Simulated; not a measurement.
# NMR shift of metallic Hf2Cu from a Zeeman field

Aim: the contact shift that conduction electrons give to the nuclei of Hf2Cu, and how far it is converged.

Calculated with an electronic-structure code; DFT, PBE, plane-wave PAW, default files (PAW set soft_2), collinear spin, scalar-relativistic.

### 1. Set-up

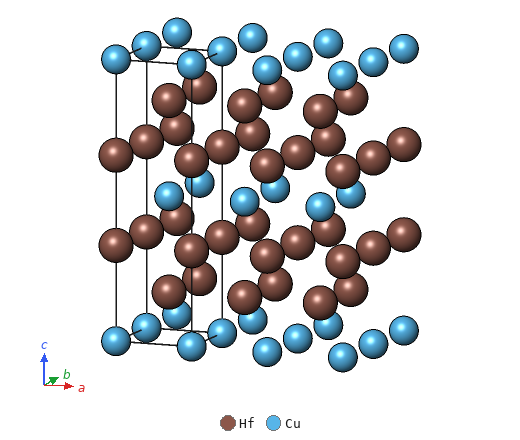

The cell as given, slightly off an axis (hafnium brown, copper blue). 3×2×1 cells are drawn. This picture shows the conventional cell, with its axes. Some periodic images of atoms are drawn too.

The cell is an entry of the Crystallography Open Database; it need not be the form that is stable at ambient conditions.

### 2. The crystal in a Zeeman field

A field acting on the spins alone polarises the electrons at the Fermi level, and through exchange the cores. The spin density that this leaves at a nucleus gives the contact field (2μ₀/3) μB ρ_s, and its ratio to B is the isotropic contact shift K; the spin-dipolar anisotropy is not included. The field, 300 T, is far above laboratory fields so that the moment stands clear of numerical noise; it splits the spins by 35 meV, against a smearing of 50 meV. The net moment comes from states near the Fermi level, so the mesh must be dense.

The input, input.yaml:

```yaml
crystal:
  lattice:
    - [-1.58475, 1.58475, 5.56665]
    - [1.58475, -1.58475, 5.56665]
    - [1.58475, 1.58475, -5.56665]
  atoms:
    - { symbol: Hf, position: [0.66, 0.66, 0.0] }
    - { symbol: Hf, position: [0.34, 0.34, 0.0] }
    - { symbol: Cu, position: [0.0, 0.0, 0.0] }
kpoints:
  mp_grid: { grid: [19, 19, 19] }
scf:
  lower_state_search: "off"
  occupations: { method: fermi_dirac, width: 0.05 }
  convergence: { dr2_threshold: 1.0e-10 }
hamiltonian:
  xc: pbe
output:
  efg:
    contact_densities: true
    quadrupole_moments_barn: { Hf: 3.365, Cu: -0.22 }
  forces: false
  dos: { de: 0.02 }
  write_density: true
  write_potential: true
  elf: true
  volumetric_format: npy
magnetization:
  spin_polarized: true
  magnetic_field: 300
```

Launch:

```console
$ dft run input.yaml --threads 4 --pin off --max-ram 8192MiB --backend cpu --events-out ev --progress --plain --runs-dir out
```

Numbers of over 12 decimals in the logs are rounded to 6 here.

Output:

```text
[a pick of lines, long numbers rounded; other set-up, energy and force rows are left out]
Functional definition: PBE
Basis set: ecut = 420 eV, 1087 PW (Γ), FFT grids on a1−a2, a2, a1+a3
Symmetry: 16 space group operations
k-points: 550 of 6859
SCF iter   1: F=—  HF=-38107.368433 eV  |F-HF|=—  |Δ(HF+E_count)|=         —  Δρ=6.14e-1 (↑6.13e-1 ↓6.14e-1)  dr2=9.15e2  dr2_m=4.44e-4  M=0.053 μB ∫|m|=0.053 μB  β_m=1.00  ethr=3.10e-3  ⟨swp⟩=5.1  Hψ=148460  notcnv=0
preconditioner: auto → Kerker (q_TF=auto, 2.839 Å⁻¹)  [metal: Δε(μ)=0.001 eV  Ē_g=17.605 eV  σ=0.050 eV  W_gap=0.00  n_scr=24 (ndim 8)  ℏωp=38.1 eV  f_vac=0.000  D(μ)=3.05/eV (n_scr^D=32)]
SCF iter   2: F=—  HF=-38106.673050 eV  |F-HF|=—  |Δ(HF+E_count)|=   6.95e-1  Δρ=2.54e-1 (↑2.52e-1 ↓2.54e-1)  dr2=6.93e1  dr2_m=3.30e-4  M=0.032 μB ∫|m|=0.032 μB  β_m=0.30  ethr=3.10e-3  ⟨swp⟩=4.1  Hψ=147513  notcnv=0  defer=678
SCF iter   3: F=—  HF=-38072.678330 eV  |F-HF|=—  |Δ(HF+E_count)|=    3.40e1  Δρ=1.36e-1 (↑1.35e-1 ↓1.36e-1)  dr2=2.17e1  dr2_m=1.51e-4  M=0.033 μB ∫|m|=0.033 μB  β_m=0.30  ethr=3.10e-3  ⟨swp⟩=3.9  Hψ=148883  notcnv=0  defer=2110
SCF iter   4: F=—  HF=-38071.432333 eV  |F-HF|=—  |Δ(HF+E_count)|=    1.25e0  Δρ=1.25e-1 (↑1.25e-1 ↓1.25e-1)  dr2=2.91e1  dr2_m=1.57e-4  M=0.032 μB ∫|m|=0.032 μB  β_m=0.30  ethr=3.10e-3  ⟨swp⟩=4.1  Hψ=126943  notcnv=0  defer=1954
SCF iter   5: F=—  HF=-38069.972087 eV  |F-HF|=—  |Δ(HF+E_count)|=    1.46e0  Δρ=8.32e-2 (↑8.23e-2 ↓8.32e-2)  dr2=9.79e0  dr2_m=1.19e-4  M=0.032 μB ∫|m|=0.032 μB  β_m=0.30  ethr=3.10e-3  ⟨swp⟩=3.5  Hψ=120262  notcnv=0  defer=1212
SCF iter   6: F=—  HF=-38070.108186 eV  |F-HF|=—  |Δ(HF+E_count)|=   1.36e-1  Δρ=6.82e-2 (↑6.75e-2 ↓6.82e-2)  dr2=8.29e0  dr2_m=6.05e-5  M=0.035 μB ∫|m|=0.035 μB  β_m=0.30  ethr=3.10e-3  ⟨swp⟩=2.1  Hψ=72838  notcnv=0  defer=1942
SCF iter   7: F=—  HF=-38069.271308 eV  |F-HF|=—  |Δ(HF+E_count)|=   8.37e-1  Δρ=5.04e-2 (↑5.00e-2 ↓5.04e-2)  dr2=4.78e0  dr2_m=2.70e-5  M=0.035 μB ∫|m|=0.035 μB  β_m=0.30  ethr=3.10e-3  ⟨swp⟩=2.0  Hψ=61478  notcnv=0  defer=1935
SCF iter   8: F=—  HF=-38065.377908 eV  |F-HF|=—  |Δ(HF+E_count)|=    3.89e0  Δρ=4.05e-2 (↑4.05e-2 ↓3.83e-2)  dr2=2.76e-1  dr2_m=7.72e-1  M=3.711 μB ∫|m|=3.711 μB  ethr=3.10e-3  ⟨swp⟩=2.3  Hψ=68272  notcnv=0  defer=1911
SCF iter   9: F=—  HF=-38067.714711 eV  |F-HF|=—  |Δ(HF+E_count)|=         —  Δρ=3.75e-2 (↑3.05e-2 ↓3.75e-2)  dr2=2.54e-1  dr2_m=5.61e-1  M=0.859 μB ∫|m|=0.891 μB  β_m=0.30  ethr=3.89e-4  ⟨swp⟩=3.7  Hψ=88212  notcnv=0  defer=1459
SCF iter  10: F=—  HF=-38067.929701 eV  |F-HF|=—  |Δ(HF+E_count)|=   2.15e-1  Δρ=3.36e-2 (↑3.36e-2 ↓2.27e-2)  dr2=1.57e-1  dr2_m=3.43e-1  M=0.570 μB ∫|m|=0.628 μB  β_m=0.30  ethr=3.58e-4  ⟨swp⟩=3.0  Hψ=95482  notcnv=0  defer=1461
[...]
SCF iter  17: F=—  HF=-38068.356358 eV  |F-HF|=—  |Δ(HF+E_count)|=   1.36e-3  Δρ=2.64e-3 (↑2.61e-3 ↓2.64e-3)  dr2=9.82e-3  dr2_m=6.22e-6  M=0.028 μB ∫|m|=0.028 μB  β_m=0.44  ethr=2.68e-7  ⟨swp⟩=3.1  Hψ=107234  notcnv=0  defer=1305  recentre
SCF iter  18: F=—  HF=-38068.354533 eV  |F-HF|=—  |Δ(HF+E_count)|=   1.83e-3  Δρ=1.93e-4 (↑1.93e-4 ↓1.64e-4)  dr2=4.16e-5  dr2_m=8.23e-6  M=0.028 μB ∫|m|=0.028 μB  β_m=0.63  ethr=2.68e-7  ⟨swp⟩=3.0  Hψ=93592  notcnv=0  defer=1305
SCF iter  19: F=—  HF=-38068.354542 eV  |F-HF|=—  |Δ(HF+E_count)|=   8.39e-6  Δρ=1.13e-4 (↑1.13e-4 ↓6.94e-5)  dr2=1.06e-5  dr2_m=5.48e-7  M=0.031 μB ∫|m|=0.031 μB  β_m=0.82  ethr=5.86e-8  ⟨swp⟩=2.0  Hψ=56017  notcnv=0  defer=1305
SCF iter  20: F=—  HF=-38068.354548 eV  |F-HF|=—  |Δ(HF+E_count)|=   5.86e-6  Δρ=3.13e-5 (↑3.13e-5 ↓1.71e-5)  dr2=7.73e-7  dr2_m=7.85e-8  M=0.032 μB ∫|m|=0.032 μB  β_m=0.71  ethr=1.49e-8  ⟨swp⟩=1.7  Hψ=50719  notcnv=0  defer=1305
SCF iter  21: F=—  HF=-38068.354548 eV  |F-HF|=—  |Δ(HF+E_count)|=   7.56e-7  Δρ=1.07e-5 (↑5.30e-6 ↓1.07e-5)  dr2=8.20e-8  dr2_m=1.72e-8  M=0.032 μB ∫|m|=0.032 μB  β_m=0.61  ethr=1.09e-9  ⟨swp⟩=2.1  Hψ=81589  notcnv=0  defer=1305
SCF iter  22: F=—  HF=-38068.354548 eV  |F-HF|=—  |Δ(HF+E_count)|=   5.11e-8  Δρ=1.07e-5 (↑3.53e-6 ↓1.07e-5)  dr2=7.75e-8  dr2_m=7.69e-9  M=0.032 μB ∫|m|=0.032 μB  β_m=0.81  ethr=1.16e-10  ⟨swp⟩=2.1  Hψ=80641  notcnv=0  defer=1305
SCF iter  23: F=—  HF=-38068.354548 eV  |F-HF|=—  |Δ(HF+E_count)|=  3.35e-10  Δρ=8.62e-7 (↑8.62e-7 ↓4.49e-7)  dr2=4.29e-10  dr2_m=1.00e-10  M=0.032 μB ∫|m|=0.032 μB  β_m=0.90  ethr=1.09e-10  ⟨swp⟩=2.0  Hψ=54608  notcnv=0  defer=1305
SCF iter  24: F=-38068.354548 eV  HF=-38068.354548 eV  |F-HF|=6.55e-11  |Δ(HF+E_count)|=  4.66e-10  Δρ=1.69e-7 (↑1.46e-7 ↓1.69e-7)  dr2=3.98e-11  dr2_m=3.46e-12  M=0.032 μB ∫|m|=0.032 μB  β_m=0.95  ethr=1.00e-12  ⟨swp⟩=7.5  Hψ=186663  notcnv=0
SCF iter  25: F=-38068.354548 eV  HF=-38068.354548 eV  |F-HF|=1.46e-11  |Δ(HF+E_count)|=  1.46e-11  Δρ=3.67e-8 (↑3.67e-8 ↓2.75e-8)  dr2=3.08e-12  dr2_m=1.19e-13  M=0.032 μB ∫|m|=0.032 μB  β_m=0.98  ethr=1.00e-12  ⟨swp⟩=2.8  Hψ=125461  notcnv=0
SCF iter  26: F=-38068.354548 eV  HF=-38068.354548 eV  |F-HF|=2.18e-11  |Δ(HF+E_count)|=  7.28e-12  Δρ=1.48e-8 (↑1.15e-8 ↓1.48e-8)  dr2=4.91e-13  dr2_m=3.15e-14  M=0.032 μB ∫|m|=0.032 μB  ethr=1.00e-12  ⟨swp⟩=1.0  Hψ=97216  notcnv=0
SCF converged after 26 iterations
Magnetization: 0.0323 μB (35.5162 up, 35.4838 down)
Absolute magnetization: 0.0326 μB (∫|ρ↑−ρ↓|, with the PAW one-centre terms)
Per-site moments (μB) at R_I (Å): [(0.00556722, 1.180932), (0.00556722, 1.180932), (0.00499582, 1.180932)]
Free energy (F): -38068.354548 eV
Fermi energy:    19.483322 eV
--- PAW observables at the nuclei: V_zz in 10²¹ V/m², potentials from the cell's mean, atoms counted from 1 ---
  atom   1  Hf V_zz =    +1.844472   η = 0.0000   by run symmetry: allowed   C_q = +150.0761 MHz
            electrostatic potential = -14183.085536 V   contact ρ = 7528684.499519 e/Å³   contact ρ_s (e/Å³): all electrons +0.037379, valence +0.036218
  atom   2  Hf V_zz =    +1.844472   η = 0.0000   by run symmetry: allowed   C_q = +150.0761 MHz
            electrostatic potential = -14183.085536 V   contact ρ = 7528684.499519 e/Å³   contact ρ_s (e/Å³): all electrons +0.037379, valence +0.036218
  atom   3  Cu V_zz =    -4.028887   η = 0.0000   by run symmetry: allowed   C_q = +21.4320 MHz
            electrostatic potential = -3764.422330 V   contact ρ = 147574.310678 e/Å³   contact ρ_s (e/Å³): all electrons -0.000691, valence +0.000828
--- Band table (eV; the first three rows and the last of 1100) ---
  k-point 0 ↑: bands = ["-93.6053", "-50.9851", "-50.9851", "-50.9158", "-42.3824", "-42.3011", "-11.3494", "-10.9532", "-10.9532", "-10.7593", "-10.6900", "-10.6900", "7.6641", "7.6799", "7.6799", "7.6815", "7.6950", "7.6998", "7.7016", "7.7016", "7.7199", "7.7258", "7.7258", "7.7405", "7.7405", "7.7458", "11.5495", "15.5580", "15.6493", "15.6626", "16.3402", "16.3402", "16.4866", "17.5885", "18.4157", "20.2335", "21.7355", "21.7355", "22.5765", "22.7444", "22.9220", "22.9220", "23.6146"]
  k-point 1 ↑: bands = ["-93.6053", "-50.9852", "-50.9852", "-50.9158", "-42.3802", "-42.3011", "-11.3455", "-10.9731", "-10.9659", "-10.7456", "-10.7058", "-10.6985", "7.6655", "7.6783", "7.6805", "7.6822", "7.6967", "7.6994", "7.7011", "7.7014", "7.7206", "7.7250", "7.7256", "7.7391", "7.7395", "7.7456", "11.6673", "15.5948", "15.6788", "15.7250", "16.3179", "16.3751", "16.4695", "17.6708", "18.3702", "20.2326", "21.4516", "21.6769", "22.0273", "22.9245", "23.0336", "23.0969", "24.0576"]
  k-point 2 ↑: bands = ["-93.6053", "-50.9855", "-50.9855", "-50.9157", "-42.3739", "-42.3010", "-11.3350", "-11.0163", "-11.0023", "-10.7499", "-10.7230", "-10.7201", "7.6695", "7.6764", "7.6821", "7.6825", "7.6984", "7.6992", "7.7005", "7.7006", "7.7226", "7.7238", "7.7253", "7.7353", "7.7369", "7.7445", "12.0116", "15.6980", "15.7274", "15.8878", "16.2639", "16.4165", "16.5291", "17.8930", "18.2376", "20.2154", "21.0309", "21.4638", "21.5316", "22.6889", "22.9492", "23.5633", "24.9687"]
  k-point 549 ↓: bands = ["-93.5694", "-50.9491", "-50.9490", "-50.8802", "-42.3418", "-42.2661", "-11.2379", "-10.9444", "-10.9171", "-10.7874", "-10.6578", "-10.6480", "7.6969", "7.7159", "7.7170", "7.7195", "7.7280", "7.7358", "7.7374", "7.7404", "7.7566", "7.7567", "7.7602", "7.7786", "7.7792", "7.7800", "13.0763", "13.4521", "15.4614", "15.5718", "16.3764", "16.3771", "16.5157", "18.0030", "18.5198", "20.1454", "20.9480", "21.0152", "23.0182", "23.4927", "24.4767", "25.0787", "25.1025"]
```

It took 2 min on 4 threads of Arm Neoverse V1, shared host; peak memory 1.8 GiB; 7.7 min of CPU time.

The moment is 0.0323 μB a cell, a spin susceptibility of 20.1 × 10⁻⁶ emu per mole of atoms. With 7.769 T for 1 e/Å³:

| site | nucleus | contact shift (ppm) | from valence states | rest (mostly cores) |
| --- | --- | --- | --- | --- |
| Hf | 177Hf | 968 | 938 | 30 |
| Cu | 63Cu | -18 | 21 | -39 |

The split depends on the files: semicore shells that they treat as valence count in the first part.

### 3. Is the response linear?

The shift is a ratio that holds only while the moment grows in step with the field, so the field is doubled.

Edit input.yaml of step 2 so:

```diff
@@ -22,9 +22,4 @@
   forces: false
-  dos: { de: 0.02 }
-  write_density: true
-  write_potential: true
-  elf: true
-  volumetric_format: npy
 magnetization:
   spin_polarized: true
-  magnetic_field: 300
+  magnetic_field: 600
```

Output:

```text
[a pick of lines, long numbers rounded; other set-up, energy and force rows are left out]
[...]
Basis set: ecut = 420 eV, 1087 PW (Γ), FFT grids on a1+a3, a2+a3, a3
[... 1 set-up line as in the run before ...]
k-points: 550 of 6859
[...]
SCF converged after 26 iterations
Magnetization: 0.0647 μB (35.5323 up, 35.4677 down)
Absolute magnetization: 0.0651 μB (∫|ρ↑−ρ↓|, with the PAW one-centre terms)
Per-site moments (μB) at R_I (Å): [(0.011131, 1.180932), (0.011131, 1.180932), (0.0099882, 1.180932)]
Free energy (F): -38068.355382 eV
Fermi energy:    19.481950 eV
[...]
atom   1  Hf V_zz =    +1.855096   η = 0.0000   by run symmetry: allowed   C_q = +150.9405 MHz
[...]
atom   2  Hf V_zz =    +1.855096   η = 0.0000   by run symmetry: allowed   C_q = +150.9405 MHz
[...]
atom   3  Cu V_zz =    -4.025497   η = 0.0000   by run symmetry: allowed   C_q = +21.4139 MHz
[...]
```

Run time: 1.7 min. Hardware: 4 threads; peak memory 1.8 GiB; 6.6 min of CPU time.

The moment goes from 0.0323 to 0.0647 μB, a factor of 2.00, and the shift of Hf from 968 to 972 ppm. The response is linear on all sites, to 3 % of the larger of shift and valence part or 3 ppm; the largest move is +4 ppm, on Hf.

### 4. How settled the numbers are

Each row names what differs in the settings from the first run, the PAW files staying the same unless named (PBE, default files (PAW set soft_2), mesh 19×19×19, fermi dirac smearing of 0.05 eV, cutoff 420 eV, 300 T). Shifts in ppm; times on 4 threads of Arm Neoverse V1, shared host.

| run | time | χ_s (10⁻⁶ emu/mol) | Hf | Cu |
| --- | --- | --- | --- | --- |
| first run | 2 min | 20.1 | 968 | -18 |
| volume × 1.040 | 1.8 min | 20.7 | 943 | -56 |
| mesh 10×10×10 | 21 s | 19.2 | 1010 | -70 |
| 100 T | 1.8 min | 20.1 | 966 | -18 |

### 5. Results

| Property | Result |
| --- | --- |
| 177Hf contact shift | 968 ppm |
| 63Cu contact shift | -18 ppm |
| spin susceptibility | 20.1 × 10⁻⁶ emu per mole of atoms |

**Reading.** The spin part of the Knight shift is 968 ppm on Hf and -18 ppm on Cu in the first run. For its size, with shifts under 60 ppm counted as 60, Cu moves most with the settings. No row of the table has a finer mesh on this cell, so the value may still hold a sampling error; the coarser mesh 10×10×10 differs by -52 ppm on Cu. Over the rows of this table on the first cell the shift spans 966 to 1010 ppm on Hf and -70 to -18 ppm on Cu. 1 further run of this session (failed, refused or on trial settings) is not shown. The orbital shift is left out; on d- and f-block metals such as Hf and Cu it can be large. Spin-orbit coupling is missing.

[Logs are printed without paths, hosts, clocks, repeated set-up lines and the standing remarks that a program may print on its own settings, such as how far it seeks lower states.]

[Hosts, paths, dates, database ids (printed as entryN), source tags and the programs' standing remarks are cut or masked in the printed files.]
